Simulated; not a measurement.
# SnO2: a test of stability by relaxation, part 2 of 3

Aim: for SnO2, break the symmetry and see whether a relaxation comes back.

DFT r2SCAN, scalar-relativistic, plane waves, PAW. Earlier steps stand in the parts before.

### Step 5. Relaxing from there

input.yaml

```yaml
crystal:
  lattice:
    - [0.1413717632, 2.6697761893, 2.6458072437]
    - [2.9241806496, 0.185832648, 2.6013463589]
    - [2.8515247702, 2.552659425, 0.2584885275]
  atoms:
    - { symbol: Sn, position: [0.017123582, -0.0691878022, 0.000669596] }
    - { symbol: O, position: [0.2572005379, 0.2623166843, 0.2179905536] }
    - { symbol: O, position: [0.7256758801, 0.8068711179, 0.7813398504] }
basis:
  ecutwfc: 500
kpoints:
  mp_grid: { grid: [8, 8, 8] }
hamiltonian:
  xc: r2scan
scf:
  occupations: { method: gaussian, width: 0.05 }
output:
  forces: true
  stress: true
  eigenvalues: true
relax:
  adjacent_minimum: "off"
  f_tol: 0.01
  max_steps: 80
  cell: { stress_tol: 0.1 }
```

Run with:

```console
> dft run input.yaml --threads 1 --pin off --max-ram 2560MiB --backend cpu --events-out ev --progress --plain --runs-dir out
```

The program printed:

```text
Warning: RAYON_NUM_THREADS=1 ignored (pool sized by the plan → 1); use --threads N
Engine: dft, x86_64-unknown-linux-gnu
Pseudopotentials: kind: paw
Pseudopotential: Sn, paw, valence charge 14, recommended cutoff 500 eV (meta_gga), Sn.paw
Pseudopotential: O, paw, valence charge 6, recommended cutoff 500 eV (meta_gga), O.paw
Functional definition: r2SCAN
  parameter k0 = 0.174
  parameter k1 = 0.065
  parameter a1 = 4.9479
  exchange = r2scan_x(k0 = k0, k1 = k1, a1 = a1)
  correlation = r2scan_c
Crystal: 3 atoms, lattice volume = 35.201 Å³
Basis set: ecut = 500 eV, 881 PW (Γ), exchange–correlation on 120×120×120 points (64 copies of the dense FFT grid, shifted against one another)
Bands: 17, of which v1, the nominal top of the filled ones, is band 13 counted from 1 (12 counted from 0)
Symmetry: 1 space group operations
Space group: P1 (ITA 1), of the structure as read, at distance tolerance 3.3e-5 Å
k-points: 260 of 512 (time reversal used)
Non-local potential: Sn, projectors of the file, l = 0: 2, l = 1: 2, l = 2: 2, l = 3: 2
Non-local potential: O, projectors of the file, l = 0: 2, l = 1: 2, l = 2: 1
PAW form: soft (Blöchl's): semilocal exchange-correlation on the pseudo side does not see the compensation charge
PAW frozen core: Sn, regenerated for the run's functional (the file was generated under x = pbe(κ = 0.804, μ = 0.2195149727645171), c = pbe(β = 0.06672455060314922))
PAW frozen core: O, regenerated for the run's functional (the file was generated under x = pbe(κ = 0.804, μ = 0.2195149727645171), c = pbe(β = 0.06672455060314922))
PAW one-centre angular grid: Sn, 590 points (default); XC on 249 of its mesh's 2787 points in the sphere
PAW one-centre angular grid: O, 302 points (default); XC on 160 Gauss nodes
Initial density: superposition of atomic densities (neutral atoms: chi_scale 0, normalization atom), corrected by the library's trained network
Initial wavefunctions: pseudopotential atomic-orbital guess
Functional: x = r2scan, c = r2scan; τ floored in thin density (d = 2e-4 eV/Å³)
SCF iter   1: F=—  HF=-7174.259853 eV  |F-HF|=—  |Δ(HF+E_count)|=         —  Δρ=1.53e-2  dr2=8.59e-2  dr2_τ=1.29e-1  ethr=1.77e-3  ⟨swp⟩=5.5  Hψ=22806  notcnv=0
preconditioner: auto → none  [insulator: Δε(μ)=0.599 eV  Ē_g=20.353 eV  σ=0.050 eV  W_gap=0.80  n_scr=14 (ndim 8)  ℏωp=31.9 eV  f_vac=0.030  D(μ)=0.17/eV (n_scr^D=0)  ε∞_Penn≈3.5]
SCF iter   2: F=—  HF=-7174.309018 eV  |F-HF|=—  |Δ(HF+E_count)|=   4.92e-2  Δρ=9.36e-3  dr2=1.31e-2  dr2_τ=4.06e-3  ethr=3.30e-4  ⟨swp⟩=2.0  Hψ=9545  notcnv=0
SCF iter   3: F=—  HF=-7174.306616 eV  |F-HF|=—  |Δ(HF+E_count)|=   2.40e-3  Δρ=3.44e-3  dr2=2.44e-3  dr2_τ=1.78e-4  ethr=5.05e-5  ⟨swp⟩=2.0  Hψ=7187  notcnv=0
SCF iter   4: F=—  HF=-7174.306833 eV  |F-HF|=—  |Δ(HF+E_count)|=   2.18e-4  Δρ=2.47e-3  dr2=1.95e-3  dr2_τ=1.90e-4  ethr=9.38e-6  ⟨swp⟩=2.2  Hψ=5754  notcnv=0
SCF iter   5: F=—  HF=-7174.306500 eV  |F-HF|=—  |Δ(HF+E_count)|=   3.33e-4  Δρ=4.14e-4  dr2=4.55e-5  dr2_τ=3.00e-6  ethr=7.52e-6  ⟨swp⟩=2.0  Hψ=4909  notcnv=0
SCF iter   6: F=—  HF=-7174.306493 eV  |F-HF|=—  |Δ(HF+E_count)|=   7.01e-6  Δρ=7.60e-5  dr2=8.18e-7  dr2_τ=1.16e-7  ethr=1.75e-7  ⟨swp⟩=2.0  Hψ=5811  notcnv=0
SCF iter   7: F=—  HF=-7174.306494 eV  |F-HF|=—  |Δ(HF+E_count)|=   7.35e-7  Δρ=2.67e-5  dr2=1.90e-7  dr2_τ=1.35e-8  ethr=3.85e-10  ⟨swp⟩=6.0  Hψ=21035  notcnv=0
SCF iter   8: F=-7174.306494 eV  HF=-7174.306494 eV  |F-HF|=5.71e-10  |Δ(HF+E_count)|=   4.20e-9  Δρ=3.72e-6  dr2=2.86e-9  dr2_τ=2.33e-10  ethr=3.85e-10  ⟨swp⟩=4.6  Hψ=14877  notcnv=0
SCF 1 converged in 8 iterations: F = -7174.306494 eV  dr2 = 2.86e-9
relax step   1: F+E_penalty+E_count = -7174.30649382 eV  Δ(F+E_penalty+E_count) = +0.000e0 eV  max|allowed force component| = 1.941e0 eV/Å  Δτ_max = 0.0000 Å  P = -3.665 GPa  Ω = 35.201 Å³  (8 SCF iters, dr2 threshold 1.00e-7 eV, accepted)
Crystal: 3 atoms, lattice volume = 34.399 Å³
Basis set: ecut = 500 eV, 877 PW (Γ), exchange–correlation on 120×120×120 points (64 copies of the dense FFT grid, shifted against one another)
Initial density: handed on by an earlier stage of this run
Initial wavefunctions: those handed on with the density
iter 1 solved again at ethr=1.75e-4 eV; its pass at ethr=3.10e-3 eV (dr2=4.56e-2 eV) is discarded
SCF iter   1: F=—  HF=-7174.905409 eV  |F-HF|=—  |Δ(HF+E_count)|=         —  Δρ=1.54e-2  dr2=4.65e-2  dr2_τ=5.12e-1  ethr=1.75e-4  ⟨swp⟩=1.0  Hψ=26712  notcnv=0
preconditioner: auto → none  [insulator: Δε(μ)=1.104 eV  Ē_g=20.661 eV  σ=0.050 eV  W_gap=0.52  n_scr=14 (ndim 8)  ℏωp=32.3 eV  f_vac=0.034  D(μ)=0.14/eV (n_scr^D=0)  ε∞_Penn≈3.4]
SCF iter   2: F=—  HF=-7174.909030 eV  |F-HF|=—  |Δ(HF+E_count)|=   3.62e-3  Δρ=6.37e-3  dr2=5.22e-3  dr2_τ=1.02e-3  ethr=1.75e-4  ⟨swp⟩=3.0  Hψ=9539  notcnv=0
SCF iter   3: F=—  HF=-7174.910665 eV  |F-HF|=—  |Δ(HF+E_count)|=   1.63e-3  Δρ=3.10e-3  dr2=1.84e-3  dr2_τ=2.47e-4  ethr=2.01e-5  ⟨swp⟩=2.5  Hψ=6807  notcnv=0
SCF iter   4: F=—  HF=-7174.911232 eV  |F-HF|=—  |Δ(HF+E_count)|=   5.67e-4  Δρ=2.70e-3  dr2=2.27e-3  dr2_τ=2.65e-4  ethr=7.08e-6  ⟨swp⟩=2.0  Hψ=7131  notcnv=0
SCF iter   5: F=—  HF=-7174.910849 eV  |F-HF|=—  |Δ(HF+E_count)|=   3.83e-4  Δρ=5.11e-4  dr2=5.92e-5  dr2_τ=5.02e-6  ethr=7.08e-6  ⟨swp⟩=2.0  Hψ=5096  notcnv=0
SCF iter   6: F=—  HF=-7174.910848 eV  |F-HF|=—  |Δ(HF+E_count)|=   1.46e-6  Δρ=1.35e-4  dr2=2.22e-6  dr2_τ=4.56e-7  ethr=2.28e-7  ⟨swp⟩=2.1  Hψ=5707  notcnv=0
SCF iter   7: F=-7174.910850 eV  HF=-7174.910850 eV  |F-HF|=9.60e-8  |Δ(HF+E_count)|=   2.00e-6  Δρ=3.42e-5  dr2=1.22e-7  dr2_τ=1.77e-8  ethr=1.15e-9  ⟨swp⟩=3.9  Hψ=19806  notcnv=0
SCF 2 converged in 7 iterations: F = -7174.910850 eV  dr2 = 1.22e-7
relax step   2: F+E_penalty+E_count = -7174.91084981 eV  Δ(F+E_penalty+E_count) = -6.044e-1 eV  max|allowed force component| = 1.530e0 eV/Å  Δτ_max = 0.0782 Å  P = -3.642 GPa  Ω = 34.399 Å³  energy of the carried Pulay correction = +4.027e-4 eV  (7 SCF iters, dr2 threshold 3.00e-7 eV, accepted)
Crystal: 3 atoms, lattice volume = 32.983 Å³
Basis set: ecut = 500 eV, 841 PW (Γ), exchange–correlation on 120×120×120 points (64 copies of the dense FFT grid, shifted against one another)
iter 1 solved again at ethr=2.92e-4 eV; its pass at ethr=3.10e-3 eV (dr2=7.58e-2 eV) is discarded
SCF iter   1: F=—  HF=-7175.256677 eV  |F-HF|=—  |Δ(HF+E_count)|=         —  Δρ=1.94e-2  dr2=7.72e-2  dr2_τ=6.22e-1  ethr=2.92e-4  ⟨swp⟩=1.0  Hψ=26691  notcnv=0
preconditioner: auto → none  [insulator: Δε(μ)=0.632 eV  Ē_g=21.162 eV  σ=0.050 eV  W_gap=1.00  n_scr=14 (ndim 8)  ℏωp=33.0 eV  f_vac=0.034  D(μ)=0.00/eV (n_scr^D=0)  ε∞_Penn≈3.4]
SCF iter   2: F=—  HF=-7175.234197 eV  |F-HF|=—  |Δ(HF+E_count)|=   2.25e-2  Δρ=7.02e-3  dr2=6.60e-3  dr2_τ=1.32e-3  ethr=2.92e-4  ⟨swp⟩=3.0  Hψ=9790  notcnv=0
SCF iter   3: F=—  HF=-7175.236055 eV  |F-HF|=—  |Δ(HF+E_count)|=   1.86e-3  Δρ=3.09e-3  dr2=1.39e-3  dr2_τ=1.86e-4  ethr=2.54e-5  ⟨swp⟩=3.0  Hψ=7299  notcnv=0
SCF iter   4: F=—  HF=-7175.236967 eV  |F-HF|=—  |Δ(HF+E_count)|=   9.12e-4  Δρ=2.91e-3  dr2=2.55e-3  dr2_τ=2.92e-4  ethr=5.34e-6  ⟨swp⟩=2.0  Hψ=7134  notcnv=0
SCF iter   5: F=—  HF=-7175.236465 eV  |F-HF|=—  |Δ(HF+E_count)|=   5.02e-4  Δρ=3.26e-4  dr2=1.35e-5  dr2_τ=2.08e-6  ethr=5.34e-6  ⟨swp⟩=2.1  Hψ=5668  notcnv=0
SCF iter   6: F=—  HF=-7175.236475 eV  |F-HF|=—  |Δ(HF+E_count)|=   1.02e-5  Δρ=1.24e-4  dr2=3.27e-6  dr2_τ=5.00e-7  ethr=5.18e-8  ⟨swp⟩=2.5  Hψ=7241  notcnv=0
SCF iter   7: F=-7175.236475 eV  HF=-7175.236475 eV  |F-HF|=6.98e-8  |Δ(HF+E_count)|=   2.19e-7  Δρ=3.68e-5  dr2=1.61e-7  dr2_τ=1.88e-8  ethr=1.15e-9  ⟨swp⟩=4.1  Hψ=19969  notcnv=0
SCF 3 converged in 7 iterations: F = -7175.236475 eV  dr2 = 1.61e-7
relax step   3: F+E_penalty+E_count = -7175.23647486 eV  Δ(F+E_penalty+E_count) = -3.256e-1 eV  max|allowed force component| = 8.836e-1 eV/Å  Δτ_max = 0.1045 Å  P = +2.476 GPa  Ω = 32.983 Å³  energy of the carried Pulay correction = +1.136e-3 eV  (7 SCF iters, dr2 threshold 3.00e-7 eV, accepted)
[... from here on, the SCF cycles and remarks between the steps are left out ...]
relax step   4: F+E_penalty+E_count = -7175.36142415 eV  Δ(F+E_penalty+E_count) = -1.249e-1 eV  max|allowed force component| = 1.279e-2 eV/Å  Δτ_max = 0.1463 Å  P = -0.608 GPa  Ω = 32.828 Å³  energy of the carried Pulay correction = +1.218e-3 eV  (7 SCF iters, dr2 threshold 3.00e-7 eV, accepted)
relax step   5: F+E_penalty+E_count = -7175.36875379 eV  Δ(F+E_penalty+E_count) = -7.330e-3 eV  max|allowed force component| = 1.273e-3 eV/Å  Δτ_max = 0.0078 Å  P = -0.250 GPa  Ω = 32.651 Å³  energy of the carried Pulay correction = +1.313e-3 eV  (6 SCF iters, dr2 threshold 3.00e-7 eV, accepted)
relax step   6: F+E_penalty+E_count = -7175.37119301 eV  Δ(F+E_penalty+E_count) = -2.439e-3 eV  max|allowed force component| = 6.658e-2 eV/Å  Δτ_max = 0.0065 Å  P = +0.413 GPa  Ω = 32.485 Å³  energy of the carried Pulay correction = +1.402e-3 eV  (6 SCF iters, dr2 threshold 3.00e-7 eV, accepted)
relax step   7: F+E_penalty+E_count = -7175.37359243 eV  Δ(F+E_penalty+E_count) = -2.399e-3 eV  max|allowed force component| = 7.753e-4 eV/Å  Δτ_max = 0.0078 Å  P = +0.073 GPa  Ω = 32.510 Å³  energy of the carried Pulay correction = +1.388e-3 eV  (6 SCF iters, dr2 threshold 3.00e-7 eV, accepted)
relax step   8: F+E_penalty+E_count = -7175.37364781 eV  Δ(F+E_penalty+E_count) = -5.538e-5 eV  max|allowed force component| = 1.503e-4 eV/Å  Δτ_max = 0.0008 Å  P = +0.000 GPa  Ω = 32.519 Å³  energy of the carried Pulay correction = +1.383e-3 eV  (5 SCF iters, dr2 threshold 6.18e-8 eV, accepted)
relax step   9: F+E_penalty+E_count = -7175.37228138 eV  Δ(F+E_penalty+E_count) = +1.366e-3 eV  max|allowed force component| = 1.491e-4 eV/Å  Δτ_max = 0.0000 Å  P = +0.043 GPa  Ω = 32.519 Å³  stress off target by 1.04e-1 GPa  SCF on the basis re-selected at this cell (its energy is not comparable with the rows above)  (7 SCF iters)
relax step  10: F+E_penalty+E_count = -7175.37229305 eV  Δ(F+E_penalty+E_count) = -1.167e-5 eV  max|allowed force component| = 1.081e-4 eV/Å  Δτ_max = 0.0004 Å  P = +0.001 GPa  Ω = 32.525 Å³  energy of the carried Pulay correction = -3.356e-6 eV  (4 SCF iters, dr2 threshold 2.71e-8 eV, accepted)
iter 1 solved again at ethr=2.26e-8 eV; its pass at ethr=3.10e-3 eV (dr2=5.88e-6 eV) is discarded
SCF iter   1: F=—  HF=-7175.372311 eV  |F-HF|=—  |Δ(HF+E_count)|=         —  Δρ=1.39e-5  dr2=1.39e-8  dr2_τ=6.29e-9  ethr=2.26e-8  ⟨swp⟩=4.4  Hψ=35144  notcnv=0
SCF iter   2: F=—  HF=-7175.372311 eV  |F-HF|=—  |Δ(HF+E_count)|=   2.04e-7  Δρ=7.01e-6  dr2=2.75e-9  dr2_τ=1.01e-9  ethr=5.33e-11  ⟨swp⟩=2.1  Hψ=6696  notcnv=0
SCF iter   3: F=—  HF=-7175.372311 eV  |F-HF|=—  |Δ(HF+E_count)|=  9.88e-10  Δρ=3.21e-6  dr2=6.93e-10  dr2_τ=2.18e-10  ethr=1.06e-11  ⟨swp⟩=2.0  Hψ=5737  notcnv=0
SCF iter   4: F=—  HF=-7175.372311 eV  |F-HF|=—  |Δ(HF+E_count)|=  3.22e-10  Δρ=1.01e-6  dr2=3.05e-10  dr2_τ=3.46e-11  ethr=2.67e-12  ⟨swp⟩=2.0  Hψ=6214  notcnv=0
SCF iter   5: F=-7175.372311 eV  HF=-7175.372311 eV  |F-HF|=9.09e-13  |Δ(HF+E_count)|=  5.64e-11  Δρ=1.60e-7  dr2=6.49e-12  dr2_τ=8.20e-13  ethr=1.00e-12  ⟨swp⟩=3.3  Hψ=15623  notcnv=0
SCF 11 converged in 5 iterations: F = -7175.372311 eV  dr2 = 6.49e-12
relax step  11: F+E_penalty+E_count = -7175.37231087 eV  Δ(F+E_penalty+E_count) = -1.782e-5 eV  max|allowed force component| = 1.047e-4 eV/Å  Δτ_max = 0.0000 Å  P = +0.000 GPa  Ω = 32.525 Å³  stress off target by 7.32e-3 GPa  SCF on the basis re-selected at this cell (its energy is not comparable with the rows above)  (5 SCF iters)
basis re-selected at this cell: Δ(F+E_penalty+E_count) = -1.782e-5 eV, ΔP = -0.000 GPa vs the last step (what re-selecting the basis moved, of the pressure what is left beyond the Pulay correction that the steps carried, after the strain that the cell walked since its last selection, with what the two solves' SCF thresholds leave and, on support functions, any second-order correction that the steps lacked; it is no measure of the basis error at this ecutwfc). This SCF's stress stands 7.32e-3 GPa from its target on what of the cell is left free (relax.cell.stress_tol is 1.00e-1 GPa) and its largest allowed force component is 1.05e-4 eV/Å (relax.f_tol is 1.00e-2 eV/Å): within both
SCF converged after 5 iterations
Free energy (F): -7175.372311 eV
Harris-Foulkes:  -7175.372311 eV  (|F-HF|=9.09e-13)
Internal energy: -7175.372311 eV  (E = F + TS)
E sigma→0 (E₀):  -7175.372311 eV
Fermi energy:    11.852264 eV
--- Per-component energies (eV) ---
  E_band       = -27.152499
  E_kinetic    = 544.582266
  E_local      = -1182.997883  (includes V_loc(G=0)·N_el)
  E_nonlocal   = 65.609128
  E_hartree    = 648.215611
  E_xc         = -518.523885
  E_vxc        = -311.983469  (∫ρ·V_xc dr)
  E_paw        = -4492.656493  (= ΣΔE_a)
  E_vpaw       = -458.190334  (= ΣTr[D̂ρ^β])
  E_aug_tail   = 0.002109  (compensation charges beyond the density's cutoff)
  E_vtau       = 19.394451  (kinetic-family band-sum trace: ∫τ·v_τ [+ j·A + Jᵃ·Aᵃ] dr)
  E_ewald      = -2240.274601
  E_core_change = 0.671438  (= ΣΔE_core)
  E_smearing   = -0.000000  (= −TS)
  E_closure    = 0.000000  (closes the sum)
  Σ components = -7175.372311   (vs F -7175.372311, Δ=0.00e0)
--- Forces (eV/Å), atoms counted from 1 ---
  atom   1  Sn    -0.00001555    -0.00000858    -0.00001523
  atom   2  O      0.00010471     0.00004875     0.00001571
  atom   3  O     -0.00008915    -0.00004017    -0.00000046
  max |Σ_I F_I| component: 2.56e-8 eV/Å
--- Stress (GPa, compression-positive) ---
       -0.000331      -0.001084      -0.002670
       -0.001084       0.000734      -0.006238
       -0.002670      -0.006238       0.001045
  P = ⅓ Tr σ = 0.0005 GPa (0.005 kbar)
--- Band table (eV; the first three rows and the last of 260) ---
  k-point 0: bands = ["-9.7657", "-9.7657", "-9.7657", "-9.6101", "-9.6101", "-9.2543", "-5.3837", "8.4035", "8.4049", "8.4059", "9.9992", "10.0003", "10.0019", "12.2682", "19.3196", "19.3249", "19.3286"]
  k-point 1: bands = ["-9.8528", "-9.7531", "-9.7531", "-9.6106", "-9.6105", "-9.0840", "-5.3565", "7.8767", "8.3281", "8.3294", "9.1754", "9.8870", "9.8885", "13.5111", "19.1260", "19.7246", "19.7302"]
  k-point 2: bands = ["-10.0797", "-9.7296", "-9.7296", "-9.6044", "-9.6044", "-8.5495", "-5.4206", "6.7091", "8.1620", "8.1626", "8.3254", "9.6152", "9.6161", "15.2810", "19.1609", "20.8005", "20.8061"]
  k-point 259: bands = ["-10.3769", "-9.7175", "-9.7175", "-9.5738", "-9.5737", "-7.1501", "-6.2570", "5.5843", "7.4552", "7.9631", "7.9635", "9.2322", "9.2323", "16.9573", "20.0470", "22.8164", "22.8201"]
--- Relaxed structure (9 steps of the walk, 9 accepted, 2 SCFs on fresh bases) ---
  F+E_penalty+E_count = -7175.37231087 eV   max|allowed force component| = 1.047e-4 eV/Å   (the final SCF, on the basis selected at the relaxed cell)
  cell:  # Å, volume = 32.5245 Å³
    - [0.00027509449478982373, 2.5340242486802813, 2.5340266649347902]
    - [2.533738363829226, 0.0005831585828283692, 2.533757496315047]
    - [2.5336167971659935, 2.533627622847536, 0.0007187098334376363]
  atoms:
    - { symbol: Sn, position: [1.1850857397787416e-7, 3.1744108437034893e-7, 1.272689114205333e-7] }
    - { symbol: O, position: [0.25000484993015853, 0.24999097215257748, 0.24998453949704075] }
    - { symbol: O, position: [0.7499950315612679, 0.750008710406338, 0.7500153332340478] }
```

Wall time 2.9 min (1 thread of Intel Xeon 6975P-C (Granite Rapids), shared host); peak memory 0.68 GiB.

The steps of the relaxation:

```csv
step,E - E(step 1) (eV/cell),largest force component (eV/Å),pressure (GPa),volume (Å³)
1,0.0000,1.9407,-3.67,35.20
2,-0.6044,1.5302,-3.64,34.40
3,-0.9300,0.8836,2.48,32.98
4,-1.0549,0.0128,-0.61,32.83
5,-1.0623,0.0013,-0.25,32.65
6,-1.0647,0.0666,0.41,32.48
7,-1.0671,0.0008,0.07,32.51
8,-1.0672,0.0001,0.00,32.52
9,-1.0658,0.0001,0.04,32.52
10,-1.0658,0.0001,0.00,32.52
11,-1.0658,0.0001,0.00,32.52
```

Step 1 is the start. Steps 9, 11 each repeat the geometry before them on a plane-wave basis chosen anew, so the energy can jump there without any move.

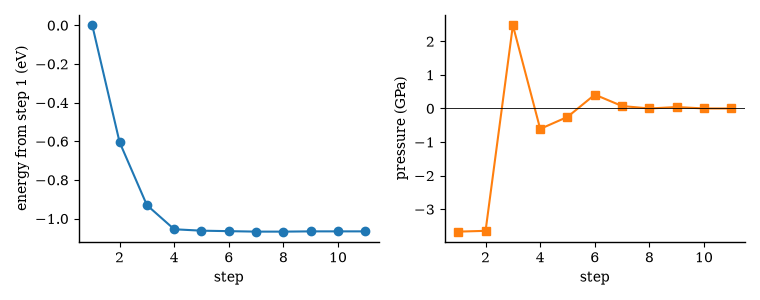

Energy and pressure along the relaxation.

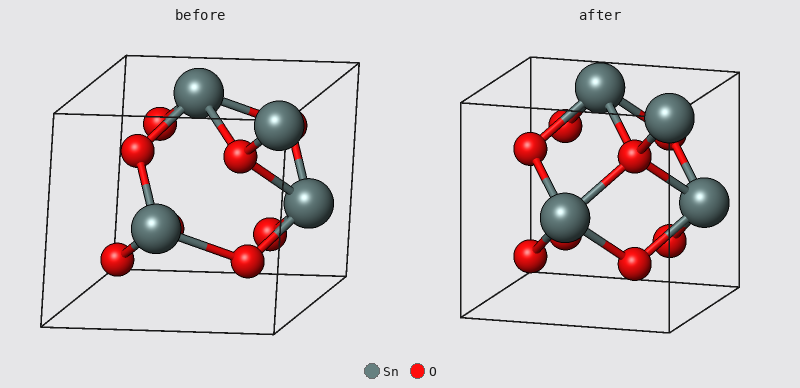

The structure before (left) and after (right) the relaxation, drawn at the same scale.

|  | before | after | change |
| --- | --- | --- | --- |
| a (Å) | 3.761 | 3.584 | -4.7 % |
| b (Å) | 3.918 | 3.583 | -8.5 % |
| c (Å) | 3.836 | 3.583 | -6.6 % |
| α (°) | 50.87 | 59.98 | +17.9 % |
| β (°) | 56.79 | 59.99 | +5.6 % |
| γ (°) | 58.08 | 59.99 | +3.3 % |
| volume (Å³/atom) | 11.73 | 10.84 | -7.6 % |
| shortest distance (Å) | 1.985 | 2.194 | +10.5 % |
| space group (0.01 Å) | P1 | Fm-3m | changed |

### Step 6. The disturbance

All Sn atoms moved 0.8 Å in one direction. Displacements in the unstrained cell, with the mean shift removed:

```tsv
atom	ux (Å)	uy (Å)	uz (Å)
Sn1	-0.261	0.435	0.164
O2	0.131	-0.218	-0.082
O3	0.131	-0.218	-0.082
```

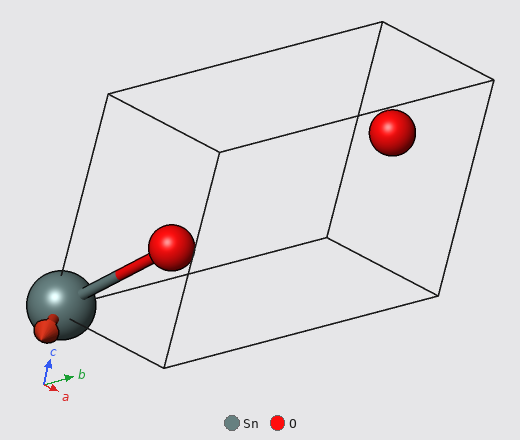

The displacements as arrows, enlarged. Each atom of the cell is drawn once.

### Step 7. Single point of the disturbed structure

input.yaml

```yaml
crystal:
  lattice:
    - [0.0, 2.533684305, 2.533684305]
    - [2.533684305, 0.0, 2.533684305]
    - [2.533684305, 2.533684305, 0.0]
  atoms:
    - { symbol: Sn, position: [0.169760944, -0.1050931572, 0.001978935] }
    - { symbol: O, position: [0.165119528, 0.3025465786, 0.2490105325] }
    - { symbol: O, position: [0.665119528, 0.8025465786, 0.7490105325] }
basis:
  ecutwfc: 500
kpoints:
  mp_grid: { grid: [8, 8, 8] }
hamiltonian:
  xc: r2scan
scf:
  occupations: { method: gaussian, width: 0.05 }
output:
  forces: true
  stress: true
  eigenvalues: true
```

Run with:

```console
> dft run input.yaml --threads 1 --pin off --max-ram 2560MiB --backend cpu --events-out ev --progress --plain --runs-dir out
```

The program printed, cut to the lines that bear on the results:

```text
Warning: RAYON_NUM_THREADS=1 ignored (pool sized by the plan → 1); use --threads N
[...]
[... 4 set-up lines as earlier in the session ...]
[...]
Crystal: 3 atoms, lattice volume = 32.530 Å³
[...]
  atom   3  O    -22.12057205    15.44856739    25.78241387
[...]
--- Stress (GPa, compression-positive) ---
      110.750143     -72.585599     -90.526360
      -72.585595      59.857364      69.639955
      -90.526361      69.639945     156.787622
  P = ⅓ Tr σ = 109.1317 GPa (1091.317 kbar)
--- Band table (eV; the first three rows and the last of 260) ---
  k-point 0: bands = ["-13.7862", "-10.5310", "-10.0656", "-9.9003", "-9.7535", "-8.7119", "-3.5159", "6.8695", "7.2773", "8.1067", "9.8857", "10.2126", "10.4743", "12.3625", "18.9374", "21.0955", "22.3522"]
[...]
```

Wall time 13 s (1 thread of Intel Xeon 6975P-C (Granite Rapids), shared host); peak memory 0.59 GiB.

(Part 2 of 3 ends here.)
